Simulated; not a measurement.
# Paramagnetic NMR shifts of Rb₂LiFeF₆ against temperature

Rb₂LiFeF₆ in the trigonal space group R3̄m. Its Fe ions each carry a spin of 5/2, and some of their spin density reaches the other nuclei. That density was computed with PBEsol (U = 4 eV on Fe), relaxed atoms and all moments parallel, and scaled down to the polarisation that a field gives above the ordering temperature, as S(S + 1)/(T − θ), with θ set to zero, which leaves the size of the shifts rough.

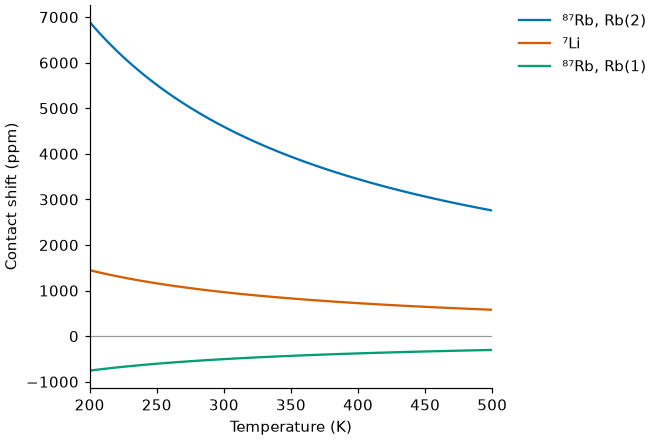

Of the nuclei drawn, Rb(2) shifts most, from 6270 ppm at 220 K to 2870 ppm at 480 K. Nearest Fe atoms: three at 3.69 Å from Rb(2); four at 3.58 Å from Rb(1). That doubling the temperature halves each shift follows from θ = 0 (Curie's law). F is not drawn. Where the shift is negative, as on Rb(1), the spin density at the nucleus points against the moments. A line that moves so with temperature is how one tells a paramagnetic shift from an ordinary chemical shift, which hardly moves. Orbital shifts and those from an anisotropic g aren't included.

The run (SCF and fields at the nuclei, PBEsol+U, spin-polarised, Rb2LiFeF6, 20 atoms, k-mesh 5×5×5, cutoff 420 eV) took 55 s on 4 threads of Arm Neoverse V1, shared host.
